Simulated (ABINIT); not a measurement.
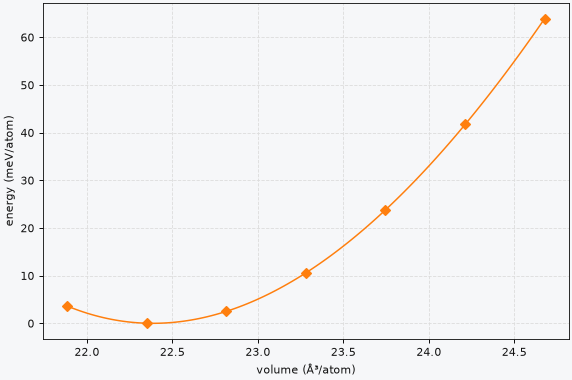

Plotted: energy against volume for Zr, space group P6_3/mmc (No. 194).

The given structure:
```xyz
2
Lattice="3.2320 0.0000 0.0000 -1.6160 2.7990 0.0000 0.0000 0.0000 5.1470" Properties=species:S:1:pos:R:3 pbc="T T T"
Zr    1.6160    0.9330    3.8603
Zr    0.0000    1.8660    1.2868
```

Computed with ABINIT 10.8.3: plane-wave DFT, no spin polarisation; energies at scaled volumes of the given cell, shape and fractions fixed, counted from the fit's minimum, third-order Birch-Murnaghan fit. Level: SOGGA.

- k mesh: 9×9×5
- occupations: Fermi–Dirac
- smearing width: 0.05 eV
- potentials: JTH PAW PBE v2.0
- wave cutoff: 462.6 eV
- program settings: ecut fine grid 925.187 eV

From this curve and the settings, what does the calculation give for the pressure at the same points?

The pressure falls from 2.30 GPa at volume 21.88 Å³/atom to −8.40 GPa at 24.68 Å³/atom, and changes sign near 22.37 Å³/atom.

```tsv
volume (Å³/atom)	pressure (GPa)
21.88	2.30
22.35	0.11
22.82	-1.90
23.28	-3.74
23.75	-5.43
24.21	-6.98
24.68	-8.40
```

Note: pressures at fixed basis lie under the slope of the energies; shape and atomic fractions are frozen while scaling, which makes layered, chain and framework solids too stiff.

The SOGGA equation of state behind this (2 atoms in its input) took 2.4 min of wall time on one thread of Arm Neoverse V1. Command: `abinit run.abi > log 2>&1`. The host was shared, so the time is rough.
